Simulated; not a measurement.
# Single-point calculation of CH$_{2}$BCl

- system: CH$_{2}$BCl
- method: RKS r2SCAN-D4/def2-TZVPP

The geometry comes from this level: PBE0-D4/def2-TZVP.

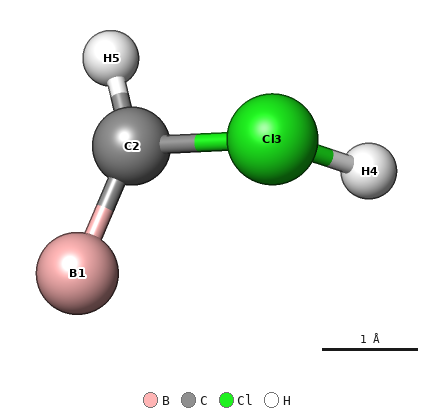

Fig. 1: The structure as given in the input (ball-and-stick view, seen at a tilt; atoms are numbered from 1 in the order of the input). Bond lengths as drawn: B–C 1.48 Å, Cl–H 1.32 Å, C–Cl 1.73 Å and C–H 1.08 Å.

## Input file
```yaml
crystal:
  periodic: [false, false, false]
  atoms:
    - {symbol: B, position_ang: [1.191113, -1.210697, -0.020662]}
    - {symbol: C, position_ang: [0.460535, -0.012366, 0.436195]}
    - {symbol: Cl, position_ang: [-0.433117, 0.572473, -0.924452]}
    - {symbol: H, position_ang: [-1.661543, 0.080169, -0.906958]}
    - {symbol: H, position_ang: [0.326849, 0.602409, 1.315783]}
basis:
  gaussian: {orbitals: def2-TZVPP}
hamiltonian: {xc: r2scan, dispersion: d4}
```

Machine: 2 threads of Arm Neoverse V2, 23 GiB of memory available, shared host.

Run as:
```bash
dft run in.yaml --threads 2 --pin off --events-out ev --progress --plain --max-ram 4352MiB
```

## Log
```
Functional definition: r2SCAN
  name "r2SCAN"
  cite "Furness, Kaplan, Ning, Perdew & Sun, J. Phys. Chem. Lett. 11, 8208 (2020) doi:10.1021/acs.jpclett.0c02405"
  cite "Furness, Kaplan, Ning, Perdew & Sun, J. Phys. Chem. Lett. 11, 9248 (2020) doi:10.1021/acs.jpclett.0c03077"
  parent r2scan
  parameter k0 = 0.174
  parameter k1 = 0.065
  parameter a1 = 4.9479
  exchange = r2scan_x(k0 = k0, k1 = k1, a1 = a1)
  correlation = r2scan_c
761 factors; their error is unknown
mean field evaluation 1: about -14252.3061 eV, gradient 5.8e1 eV
mean field evaluation 2: about -14203.6057 eV, gradient 1.2e2 eV
mean field evaluation 4: about -14260.1019 eV, gradient 1.5e1 eV
mean field evaluation 8: about -14260.8974 eV, gradient 9.1e-2 eV
mean field evaluation 16: about -14260.8858 eV, gradient 1.7e-4 eV
mean field -14260.88579816 eV, -524.0778867069 hartree, gradient 2.5e-5 eV, S^2 0.000000; 0 other end points of the search recorded, 0 dependent functions left out
reference -14260.88580827 eV, -524.0778870782 hartree; 15, 15 occupied and 117, 117 virtual orbitals, 761 factors
Total energy: -14260.90610232 eV, -524.0786328711 hartree
```

## Results in brief

| quantity | value |
| --- | --- |
| outcome | converged |
| total energy | −14260.9061 eV |
| mean-field energy | −14260.8858 eV |
| dispersion energy | −0.0203 eV |
| SCF solution under orbital rotations | stable |
| wall time | 1.9 s (CPU time 3.6 s) |
| peak memory | 0.14 GiB |
